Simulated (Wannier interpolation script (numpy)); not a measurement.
# How HgPd turns charge current into spin current

HgPd, tetragonal, space group P4/mmm (No. 123), a = 3.026 Å and c = 3.702 Å. Bands with spin–orbit coupling from PBE in the unnamed code were turned into Wannier functions on 5 × 5 × 4 k-points and interpolated to 50 × 50 × 40 for the sum, with Fermi occupations at 300 K. In σ^z_xy the upper letter is the direction of the spin, the lower ones those of current and field. The unit, (ħ/e) S/cm, gives half the numbers of ħ/2e. Here x lies along a and z along c.

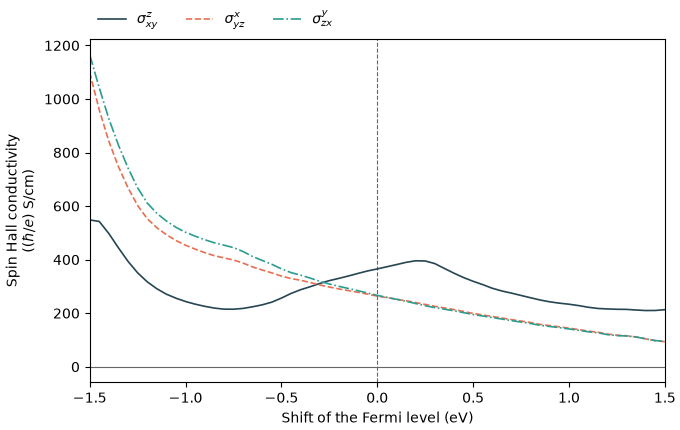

At the Fermi level the component σ^z_xy is 365 (ħ/e) S/cm. Moving the Fermi level by 0.1 eV either way leaves it at 349 to 381 (ħ/e) S/cm. σ^z_xy keeps its sign over the range shown. σ^z_xy lies farthest from zero at −1.50 eV, the edge of the range, with 548 (ħ/e) S/cm. Other potentials or Wannier functions can move such values by a tenth or more. Small kinks in the curve can come from the finite mesh. The other components shown are σ^x_yz = 264 and σ^y_zx = 266 (ħ/e) S/cm at the Fermi level, so the response depends on how spin and current lie to the crystal axes. Moving along the axis means filling or emptying the same bands, so it only hints at what an alloy would do. This is the intrinsic part alone; skew scattering and side jump are left out.

Unless a measurement is named, the values are calculated.

The run (Wannier interpolation script, sums over meshes up to 50×50×40, PBE, spin-orbit, HgPd, 2 atoms, k-mesh 5×5×4, cutoff 420 eV) took 43 s on 2 threads of Arm Neoverse V1, shared host. The earlier runs whose files it reads are not counted.
